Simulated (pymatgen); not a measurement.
# Sr₂GaCuSO₃: X-ray and neutron lines compared

Sr₂GaCuSO₃, tetragonal, space group P4/nmm (No. 129); a = 3.903 Å and c = 15.838 Å (computed by DFT). The two patterns below are simulations from the same structure, for Cu Kα radiation (1.5418 Å) and neutrons of 2.41 Å (without magnetic scattering). The axis d doesn’t depend on the wavelength, so lines of the same planes stand at the same place.

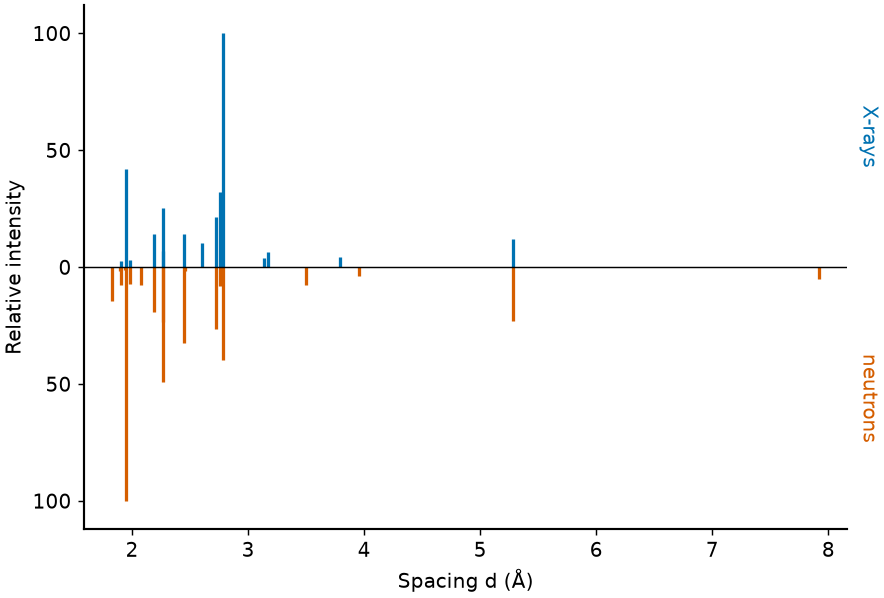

In the range that both cover, (104) (d = 2.780 Å) is the strongest line with X-rays and (200) (d = 1.952 Å) with neutrons. (200) goes from 42 % with X-rays to 100 % with neutrons. (104) goes from 100 % with X-rays to 40 % with neutrons. X-rays scatter from electrons, so Sr with 38 of them outweighs O with 8, and the atoms' scattering falls off towards small d. Neutrons scatter from nuclei, without such a fall-off, and with scattering lengths that have nothing to do with the number of electrons: 7.0 fm for Sr, 7.3 fm for Ga, 7.7 fm for Cu, 2.8 fm for S and 5.8 fm for O. The X-ray pattern was computed with B factors of 1.4 to 1.8 Å², the neutron pattern with the atoms at rest. Both patterns are scaled to their strongest line in the range shown; lines under about 2 % are missing. Whether Sr₂GaCuSO₃ takes this structure at room conditions isn't tested here.

Measured cost of the runs behind these results (pymatgen, Sr2GaCuSO3), all on 1 thread of Arm Neoverse N1, shared host:

| run | wall time |
| --- | --- |
| X-ray powder pattern | 2.1 s |
| neutron powder pattern | 2.1 s |
